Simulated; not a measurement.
**InSe: geometry relaxation (part 1 of 2)**

InSe (R3m, 4 atoms in the cell), computed with DFT PBEsol+D3(BJ), scalar-relativistic, plane waves, PAW, PAW set soft_1, no spin polarisation.

The structure derives from an entry of the Crystallography Open Database.

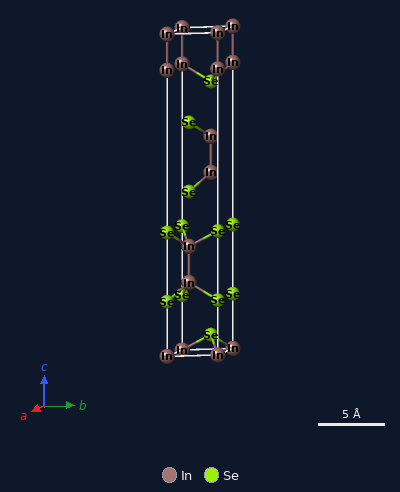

Fig. 1: The structure as given in the input (ball-and-stick view of the cell 3 times as large as that of the calculation, set on its symmetry axes, seen slightly off an axis).

Input:
```yaml
crystal:
  lattice:
    - [1.9999996503, 1.1547003365, 8.31667]
    - [-1.9999996503, 1.1547003365, 8.31667]
    - [0.0, -2.309400673, 8.31667]
  atoms:
    - { symbol: In, position: [0.0, 0.0, 0.0] }
    - { symbol: In, position: [0.1122, 0.1122, 0.1122] }
    - { symbol: Se, position: [0.6155, 0.6155, 0.6155] }
    - { symbol: Se, position: [0.83, 0.83, 0.83] }
basis:
  ecutwfc: 420
kpoints:
  mp_grid: { grid: [12, 12, 12] }
hamiltonian:
  xc: pbesol
  pseudopotentials: { kind: paw, paw: { folder: soft_1 } }
  dispersion: d3bj
scf:
  occupations: { method: gaussian, width: 0.01 }
output:
  forces: true
  stress: true
  eigenvalues: true
relax:
  adjacent_minimum: "off"
  f_tol: 0.005
  max_steps: 80
  cell: { stress_tol: 0.05 }
```

Command:
```bash
dft run input.yaml --threads 1 --pin off --max-ram 2048MiB --backend cpu --events-out ev --progress --plain --runs-dir out
```

What the program printed:
```
Warning: [file] the record states the generating functional pbe (its physics header spells it `PBE`), which answers neither for hamiltonian.xc's functional nor for the pbesol family's — results may be inconsistent (PPs are generated against a specific XC)
Warning: [file] the record states the generating functional pbe (its physics header spells it `PBE`), which answers neither for hamiltonian.xc's functional nor for the pbesol family's — results may be inconsistent (PPs are generated against a specific XC)
basis.fft_grid_basis auto: the FFT boxes are laid along the combinations [[1, 0, -1], [0, 1, -1], [0, 0, 1]] of the cell's own vectors, 4.000, 4.000 and 8.631 Å long. The dense box has 27×27×60 points. Along the cell's own vectors, as sized, it would have 60×60×60, 4.94 times as many. Of the 6 symmetry operations that the crystal satisfies within crystal.symmetry.tolerance (time reversal apart; of a slab, those that keep its plane) the dense box along the cell's own vectors carries 6, and the one as laid loses 4 of those. basis.fft_grid_basis: typed keeps the cell's own vectors: state it where this run's energies or levels are differenced outside the engine with another run's, or held beside a run that keeps those vectors.
Engine: dft, aarch64-unknown-linux-gnu
Pseudopotentials: kind: paw
Pseudopotential: In, paw, valence charge 13, recommended cutoff 420 eV (normal), [file]
Pseudopotential: Se, paw, valence charge 16, recommended cutoff 420 eV (normal), [file]
Functional definition: PBEsol
  exchange = pbesol_x
  correlation = pbesol_c
Crystal: 4 atoms, lattice volume = 115.239 Å³
Basis set: ecut = 420 eV, 2283 PW (Γ), FFT grids on a1−a3, a2−a3, a3, exchange–correlation on 54×54×120 points (8 copies of the dense FFT grid, shifted against one another)
Bands: 35, of which v1, the nominal top of the filled ones, is band 29 counted from 1 (28 counted from 0)
Symmetry: 6 space group operations
Space group: R3m (ITA 160), of the structure as read, at distance tolerance 4.9e-5 Å
k-points: 189 of 1728 (time reversal used)
Non-local potential: In, projectors of the file, l = 0: 2, l = 1: 2, l = 2: 2, l = 3: 1
Non-local potential: Se, projectors of the file, l = 0: 2, l = 1: 2, l = 2: 3, l = 3: 1
PAW form: soft (Blöchl's): semilocal exchange-correlation on the pseudo side does not see the compensation charge
PAW frozen core: In, regenerated for the run's functional, and the local potential with it (the file was generated under x = pbe(κ = 0.804, μ = 0.2195149727645171), c = pbe(β = 0.06672455060314922))
PAW frozen core: Se, regenerated for the run's functional, and the local potential with it (the file was generated under x = pbe(κ = 0.804, μ = 0.2195149727645171), c = pbe(β = 0.06672455060314922))
PAW one-centre angular grid: In, 590 points (default); XC on 64 Gauss nodes
PAW one-centre angular grid: Se, 590 points (default); XC on 64 Gauss nodes
Initial density: superposition of atomic densities (chi_scale 0.1, normalization cell, long waves kept (reshape's long-wave potential 0.68 eV rms))
Initial wavefunctions: pseudopotential atomic-orbital guess
Functional: x = pbesol(κ = 0.804, μ = 0.12345679012345678), c = pbesol(β = 0.046)
SCF iter   1: F=—  HF=-21905.218061 eV  |F-HF|=—  |Δ(HF+E_count)|=         —  Δρ=5.02e-2  dr2=1.54e1  ethr=3.10e-3  ⟨swp⟩=6.7  Hψ=28323  notcnv=0
preconditioner: auto → Resta (q_TF=auto, 2.433 Å⁻¹)  ε∞=3.2  [insulator: Δε(μ)=0.103 eV  Ē_g=14.518 eV  σ=0.010 eV  W_gap=1.00  n_scr=30 (ndim 8)  ℏωp=21.3 eV  f_vac=0.023  D(μ)=0.00/eV (n_scr^D=0)  ε∞_Penn≈3.2]
SCF iter   2: F=—  HF=-21902.651952 eV  |F-HF|=—  |Δ(HF+E_count)|=    2.57e0  Δρ=1.94e-2  dr2=4.74e-1  ethr=3.10e-3  ⟨swp⟩=4.6  Hψ=14515  notcnv=0  defer=217
SCF iter   3: F=—  HF=-21902.508434 eV  |F-HF|=—  |Δ(HF+E_count)|=   1.44e-1  Δρ=1.11e-2  dr2=1.11e-1  ethr=8.18e-4  ⟨swp⟩=2.8  Hψ=14246  notcnv=0  defer=220
SCF iter   4: F=—  HF=-21902.473846 eV  |F-HF|=—  |Δ(HF+E_count)|=   3.46e-2  Δρ=1.51e-3  dr2=5.80e-3  ethr=1.92e-4  ⟨swp⟩=3.0  Hψ=12771  notcnv=0  defer=220
SCF iter   5: F=—  HF=-21902.471462 eV  |F-HF|=—  |Δ(HF+E_count)|=   2.38e-3  Δρ=7.75e-4  dr2=9.31e-4  ethr=1.00e-5  ⟨swp⟩=2.3  Hψ=12900  notcnv=0  defer=220
SCF iter   6: F=—  HF=-21902.471979 eV  |F-HF|=—  |Δ(HF+E_count)|=   5.17e-4  Δρ=1.85e-4  dr2=1.45e-4  ethr=1.60e-6  ⟨swp⟩=2.0  Hψ=8708  notcnv=0  defer=220
SCF iter   7: F=—  HF=-21902.472002 eV  |F-HF|=—  |Δ(HF+E_count)|=   2.32e-5  Δρ=5.33e-5  dr2=1.01e-5  ethr=2.50e-7  ⟨swp⟩=2.0  Hψ=7525  notcnv=0  defer=220
SCF iter   8: F=—  HF=-21902.472007 eV  |F-HF|=—  |Δ(HF+E_count)|=   4.86e-6  Δρ=1.82e-5  dr2=5.43e-7  ethr=1.75e-8  ⟨swp⟩=2.0  Hψ=10078  notcnv=0  defer=220
SCF iter   9: F=—  HF=-21902.472007 eV  |F-HF|=—  |Δ(HF+E_count)|=   2.62e-7  Δρ=5.08e-6  dr2=1.07e-7  ethr=1.72e-10  ⟨swp⟩=11.8  Hψ=34149  notcnv=0
SCF iter  10: F=-21902.472007 eV  HF=-21902.472007 eV  |F-HF|=6.84e-10  |Δ(HF+E_count)|=   2.59e-8  Δρ=1.45e-6  dr2=3.55e-9  ethr=1.72e-10  ⟨swp⟩=4.1  Hψ=21033  notcnv=0
SCF 1 converged in 10 iterations: F = -21902.472007 eV  dr2 = 3.55e-9
  greatest PAW one-centre occupation: 1.000 electrons in one spin orbital (limit 2), on the Se atom at site 3 (counted from 0), in its partial waves of l = 2
relax step   1: F+E_penalty+E_count = -21902.47200736 eV  Δ(F+E_penalty+E_count) = +0.000e0 eV  max|allowed force component| = 1.448e-1 eV/Å  Δτ_max = 0.0000 Å  P = -1.409 GPa  Ω = 115.239 Å³  (10 SCF iters, dr2 threshold 1.00e-7 eV, accepted)
Crystal: 4 atoms, lattice volume = 105.946 Å³
Basis set: ecut = 420 eV, 2091 PW (Γ), FFT grids on a1−a3, a2−a3, a3, exchange–correlation on 54×54×120 points (8 copies of the dense FFT grid, shifted against one another)
Initial density: handed on by an earlier stage of this run
Initial wavefunctions: those handed on with the density
iter 1 solved again at ethr=5.26e-4 eV; its pass at ethr=3.10e-3 eV (dr2=3.05e-1 eV) is discarded
SCF iter   1: F=—  HF=-21902.539818 eV  |F-HF|=—  |Δ(HF+E_count)|=         —  Δρ=1.05e-2  dr2=3.09e-1  ethr=5.26e-4  ⟨swp⟩=1.3  Hψ=33000  notcnv=0
preconditioner: auto → Resta (q_TF=auto, 2.468 Å⁻¹)  ε∞=3.5  [insulator: Δε(μ)=0.462 eV  Ē_g=14.130 eV  σ=0.010 eV  W_gap=1.00  n_scr=30 (ndim 8)  ℏωp=22.2 eV  f_vac=0.031  D(μ)=0.00/eV (n_scr^D=0)  ε∞_Penn≈3.5]
SCF iter   2: F=—  HF=-21902.477421 eV  |F-HF|=—  |Δ(HF+E_count)|=   6.24e-2  Δρ=3.86e-3  dr2=9.56e-3  ethr=5.26e-4  ⟨swp⟩=3.0  Hψ=9378  notcnv=0
SCF iter   3: F=—  HF=-21902.475346 eV  |F-HF|=—  |Δ(HF+E_count)|=   2.07e-3  Δρ=1.66e-3  dr2=1.93e-3  ethr=1.65e-5  ⟨swp⟩=2.6  Hψ=13982  notcnv=0  defer=97
SCF iter   4: F=—  HF=-21902.475720 eV  |F-HF|=—  |Δ(HF+E_count)|=   3.74e-4  Δρ=5.88e-4  dr2=2.96e-4  ethr=3.33e-6  ⟨swp⟩=2.0  Hψ=13042  notcnv=0  defer=97
SCF iter   5: F=—  HF=-21902.475847 eV  |F-HF|=—  |Δ(HF+E_count)|=   1.27e-4  Δρ=2.21e-4  dr2=3.76e-5  ethr=5.10e-7  ⟨swp⟩=2.0  Hψ=13037  notcnv=0  defer=97
SCF iter   6: F=—  HF=-21902.475855 eV  |F-HF|=—  |Δ(HF+E_count)|=   8.02e-6  Δρ=5.03e-5  dr2=2.75e-6  ethr=6.48e-8  ⟨swp⟩=2.2  Hψ=10965  notcnv=0  defer=97
SCF iter   7: F=—  HF=-21902.475859 eV  |F-HF|=—  |Δ(HF+E_count)|=   3.32e-6  Δρ=2.08e-5  dr2=5.25e-7  ethr=6.90e-10  ⟨swp⟩=7.9  Hψ=31336  notcnv=0
SCF iter   8: F=-21902.475859 eV  HF=-21902.475859 eV  |F-HF|=8.17e-9  |Δ(HF+E_count)|=   2.57e-7  Δρ=5.10e-6  dr2=4.30e-8  ethr=6.90e-10  ⟨swp⟩=5.0  Hψ=27732  notcnv=0
SCF 2 converged in 8 iterations: F = -21902.475859 eV  dr2 = 4.30e-8
relax step   2: F+E_penalty+E_count = -21902.47585897 eV  Δ(F+E_penalty+E_count) = -3.852e-3 eV  max|allowed force component| = 4.724e-1 eV/Å  Δτ_max = 0.1099 Å  P = +0.995 GPa  Ω = 105.946 Å³  energy of the carried Pulay correction = +9.535e-4 eV  (8 SCF iters, dr2 threshold 4.00e-7 eV, accepted)
Crystal: 4 atoms, lattice volume = 110.026 Å³
Basis set: ecut = 420 eV, 2175 PW (Γ), FFT grids on a1−a3, a2−a3, a3, exchange–correlation on 54×54×120 points (8 copies of the dense FFT grid, shifted against one another)
iter 1 solved again at ethr=1.38e-4 eV; its pass at ethr=3.10e-3 eV (dr2=8.03e-2 eV) is discarded
SCF iter   1: F=—  HF=-21902.517280 eV  |F-HF|=—  |Δ(HF+E_count)|=         —  Δρ=5.21e-3  dr2=8.16e-2  ethr=1.38e-4  ⟨swp⟩=1.5  Hψ=32915  notcnv=0
preconditioner: auto → Resta (q_TF=auto, 2.452 Å⁻¹)  ε∞=3.4  [insulator: Δε(μ)=0.439 eV  Ē_g=13.982 eV  σ=0.010 eV  W_gap=1.00  n_scr=30 (ndim 8)  ℏωp=21.8 eV  f_vac=0.053  D(μ)=0.00/eV (n_scr^D=0)  ε∞_Penn≈3.4]
SCF iter   2: F=—  HF=-21902.500409 eV  |F-HF|=—  |Δ(HF+E_count)|=   1.69e-2  Δρ=1.74e-3  dr2=2.37e-3  ethr=1.38e-4  ⟨swp⟩=3.0  Hψ=9229  notcnv=0
SCF iter   3: F=—  HF=-21902.500029 eV  |F-HF|=—  |Δ(HF+E_count)|=   3.80e-4  Δρ=7.13e-4  dr2=4.40e-4  ethr=4.08e-6  ⟨swp⟩=2.1  Hψ=13243  notcnv=0
SCF iter   4: F=—  HF=-21902.500155 eV  |F-HF|=—  |Δ(HF+E_count)|=   1.27e-4  Δρ=2.90e-4  dr2=7.89e-5  ethr=7.58e-7  ⟨swp⟩=2.0  Hψ=13232  notcnv=0
SCF iter   5: F=—  HF=-21902.500191 eV  |F-HF|=—  |Δ(HF+E_count)|=   3.57e-5  Δρ=9.40e-5  dr2=8.45e-6  ethr=1.36e-7  ⟨swp⟩=2.0  Hψ=12919  notcnv=0
SCF iter   6: F=—  HF=-21902.500193 eV  |F-HF|=—  |Δ(HF+E_count)|=   2.41e-6  Δρ=2.70e-5  dr2=7.87e-7  ethr=1.46e-8  ⟨swp⟩=2.0  Hψ=12096  notcnv=0
SCF iter   7: F=-21902.500194 eV  HF=-21902.500194 eV  |F-HF|=5.98e-8  |Δ(HF+E_count)|=   1.01e-6  Δρ=1.17e-5  dr2=1.53e-7  ethr=6.90e-10  ⟨swp⟩=5.9  Hψ=28017  notcnv=0
SCF 3 converged in 7 iterations: F = -21902.500194 eV  dr2 = 1.53e-7
relax step   3: F+E_penalty+E_count = -21902.50019425 eV  Δ(F+E_penalty+E_count) = -2.434e-2 eV  max|allowed force component| = 4.156e-2 eV/Å  Δτ_max = 0.0510 Å  P = -0.081 GPa  Ω = 110.026 Å³  energy of the carried Pulay correction = +5.184e-4 eV  (7 SCF iters, dr2 threshold 4.00e-7 eV, accepted)
Crystal: 4 atoms, lattice volume = 109.598 Å³
Basis set: ecut = 420 eV, 2157 PW (Γ), FFT grids on a1−a3, a2−a3, a3, exchange–correlation on 54×54×120 points (8 copies of the dense FFT grid, shifted against one another)
iter 1 solved again at ethr=1.67e-6 eV; its pass at ethr=3.10e-3 eV (dr2=9.71e-4 eV) is discarded
SCF iter   1: F=—  HF=-21902.501324 eV  |F-HF|=—  |Δ(HF+E_count)|=         —  Δρ=9.97e-4  dr2=9.47e-4  ethr=1.67e-6  ⟨swp⟩=2.4  Hψ=32248  notcnv=0
preconditioner: auto → Resta (q_TF=auto, 2.454 Å⁻¹)  ε∞=3.4  [insulator: Δε(μ)=0.359 eV  Ē_g=14.008 eV  σ=0.010 eV  W_gap=1.00  n_scr=30 (ndim 8)  ℏωp=21.9 eV  f_vac=0.048  D(μ)=0.00/eV (n_scr^D=0)  ε∞_Penn≈3.4]
SCF iter   2: F=—  HF=-21902.501082 eV  |F-HF|=—  |Δ(HF+E_count)|=   2.42e-4  Δρ=4.01e-4  dr2=7.38e-5  ethr=1.63e-6  ⟨swp⟩=2.0  Hψ=8751  notcnv=0
SCF iter   3: F=—  HF=-21902.501068 eV  |F-HF|=—  |Δ(HF+E_count)|=   1.40e-5  Δρ=1.27e-4  dr2=8.19e-6  ethr=1.27e-7  ⟨swp⟩=2.0  Hψ=12401  notcnv=0
SCF iter   4: F=—  HF=-21902.501074 eV  |F-HF|=—  |Δ(HF+E_count)|=   5.57e-6  Δρ=5.02e-5  dr2=1.53e-6  ethr=1.41e-8  ⟨swp⟩=2.0  Hψ=12211  notcnv=0
SCF iter   5: F=-21902.501075 eV  HF=-21902.501075 eV  |F-HF|=1.14e-7  |Δ(HF+E_count)|=   9.70e-7  Δρ=1.58e-5  dr2=1.83e-7  ethr=6.28e-10  ⟨swp⟩=6.1  Hψ=29448  notcnv=0
SCF 4 converged in 5 iterations: F = -21902.501075 eV  dr2 = 1.83e-7
relax step   4: F+E_penalty+E_count = -21902.50107482 eV  Δ(F+E_penalty+E_count) = -8.806e-4 eV  max|allowed force component| = 1.418e-2 eV/Å  Δτ_max = 0.0114 Å  P = -0.048 GPa  Ω = 109.598 Å³  energy of the carried Pulay correction = +5.627e-4 eV  (5 SCF iters, dr2 threshold 3.64e-7 eV, accepted)
Crystal: 4 atoms, lattice volume = 109.341 Å³
iter 1 solved again at ethr=4.42e-7 eV; its pass at ethr=3.10e-3 eV (dr2=2.56e-4 eV) is discarded
SCF iter   1: F=—  HF=-21902.500804 eV  |F-HF|=—  |Δ(HF+E_count)|=         —  Δρ=5.00e-4  dr2=2.42e-4  ethr=4.42e-7  ⟨swp⟩=3.0  Hψ=33685  notcnv=0
preconditioner: auto → Resta (q_TF=auto, 2.455 Å⁻¹)  ε∞=3.4  [insulator: Δε(μ)=0.334 eV  Ē_g=14.023 eV  σ=0.010 eV  W_gap=1.00  n_scr=30 (ndim 8)  ℏωp=21.9 eV  f_vac=0.048  D(μ)=0.00/eV (n_scr^D=0)  ε∞_Penn≈3.4]
SCF iter   2: F=—  HF=-21902.500741 eV  |F-HF|=—  |Δ(HF+E_count)|=   6.33e-5  Δρ=2.19e-4  dr2=4.97e-5  ethr=4.18e-7  ⟨swp⟩=2.5  Hψ=9660  notcnv=0
SCF iter   3: F=—  HF=-21902.500729 eV  |F-HF|=—  |Δ(HF+E_count)|=   1.21e-5  Δρ=6.72e-5  dr2=6.60e-6  ethr=8.57e-8  ⟨swp⟩=2.8  Hψ=11343  notcnv=0
SCF iter   4: F=—  HF=-21902.500728 eV  |F-HF|=—  |Δ(HF+E_count)|=   7.04e-7  Δρ=2.14e-5  dr2=7.24e-7  ethr=1.14e-8  ⟨swp⟩=2.0  Hψ=12096  notcnv=0
SCF iter   5: F=-21902.500728 eV  HF=-21902.500728 eV  |F-HF|=4.95e-9  |Δ(HF+E_count)|=   9.50e-8  Δρ=6.11e-6  dr2=5.11e-8  ethr=1.64e-10  ⟨swp⟩=3.0  Hψ=30122  notcnv=0
SCF 5 converged in 5 iterations: F = -21902.500728 eV  dr2 = 5.11e-8
relax step   5: F+E_penalty+E_count = -21902.50072792 eV  Δ(F+E_penalty+E_count) = +3.469e-4 eV  max|allowed force component| = 8.639e-2 eV/Å  Δτ_max = 0.0059 Å  P = +0.207 GPa  Ω = 109.341 Å³  energy of the carried Pulay correction = +5.895e-4 eV  (5 SCF iters, dr2 threshold 9.51e-8 eV, rejected (line search))
Crystal: 4 atoms, lattice volume = 109.554 Å³
iter 1 solved again at ethr=2.39e-7 eV; its pass at ethr=3.10e-3 eV (dr2=1.39e-4 eV) is discarded
SCF iter   1: F=—  HF=-21902.501291 eV  |F-HF|=—  |Δ(HF+E_count)|=         —  Δρ=4.14e-4  dr2=1.35e-4  ethr=2.39e-7  ⟨swp⟩=3.0  Hψ=33495  notcnv=0
preconditioner: auto → Resta (q_TF=auto, 2.454 Å⁻¹)  ε∞=3.4  [insulator: Δε(μ)=0.349 eV  Ē_g=14.008 eV  σ=0.010 eV  W_gap=1.00  n_scr=30 (ndim 8)  ℏωp=21.9 eV  f_vac=0.048  D(μ)=0.00/eV (n_scr^D=0)  ε∞_Penn≈3.4]
SCF iter   2: F=—  HF=-21902.501254 eV  |F-HF|=—  |Δ(HF+E_count)|=   3.72e-5  Δρ=1.72e-4  dr2=2.47e-5  ethr=2.33e-7  ⟨swp⟩=2.0  Hψ=9934  notcnv=0
SCF iter   3: F=—  HF=-21902.501249 eV  |F-HF|=—  |Δ(HF+E_count)|=   5.48e-6  Δρ=5.11e-5  dr2=3.71e-6  ethr=4.26e-8  ⟨swp⟩=2.2  Hψ=10417  notcnv=0
SCF iter   4: F=—  HF=-21902.501250 eV  |F-HF|=—  |Δ(HF+E_count)|=   1.91e-6  Δρ=1.62e-5  dr2=5.19e-7  ethr=6.40e-9  ⟨swp⟩=2.0  Hψ=12096  notcnv=0
SCF iter   5: F=—  HF=-21902.501250 eV  |F-HF|=—  |Δ(HF+E_count)|=   1.60e-7  Δρ=5.52e-6  dr2=3.65e-8  ethr=8.95e-10  ⟨swp⟩=2.0  Hψ=12096  notcnv=0
SCF iter   6: F=—  HF=-21902.501250 eV  |F-HF|=—  |Δ(HF+E_count)|=   1.94e-8  Δρ=1.89e-6  dr2=4.53e-9  ethr=6.30e-11  ⟨swp⟩=2.9  Hψ=11636  notcnv=0
SCF iter   7: F=—  HF=-21902.501250 eV  |F-HF|=—  |Δ(HF+E_count)|=   4.33e-9  Δρ=3.96e-7  dr2=2.43e-10  ethr=7.81e-12  ⟨swp⟩=2.0  Hψ=8184  notcnv=0
SCF iter   8: F=-21902.501250 eV  HF=-21902.501250 eV  |F-HF|=0.00e0  |Δ(HF+E_count)|=  2.62e-10  Δρ=1.45e-7  dr2=2.16e-11  ethr=1.00e-12  ⟨swp⟩=5.0  Hψ=24558  notcnv=0
SCF 6 converged in 8 iterations: F = -21902.501250 eV  dr2 = 2.16e-11
relax step   6: F+E_penalty+E_count = -21902.50125027 eV  Δ(F+E_penalty+E_count) = -1.755e-4 eV  max|allowed force component| = 7.075e-3 eV/Å  Δτ_max = 0.0014 Å  P = +0.005 GPa  Ω = 109.554 Å³  energy of the carried Pulay correction = +5.672e-4 eV  (8 SCF iters, accepted)
Crystal: 4 atoms, lattice volume = 109.525 Å³
iter 1 solved again at ethr=4.36e-8 eV; its pass at ethr=3.10e-3 eV (dr2=2.53e-5 eV) is discarded
```

Cost: the PBEsol+D3(BJ) cell relaxation behind this (4 atoms in its input) took 8.2 min on one thread of Arm Neoverse V2, with a peak memory of 0.77 GiB. The host was shared with other jobs. The program was a development build.
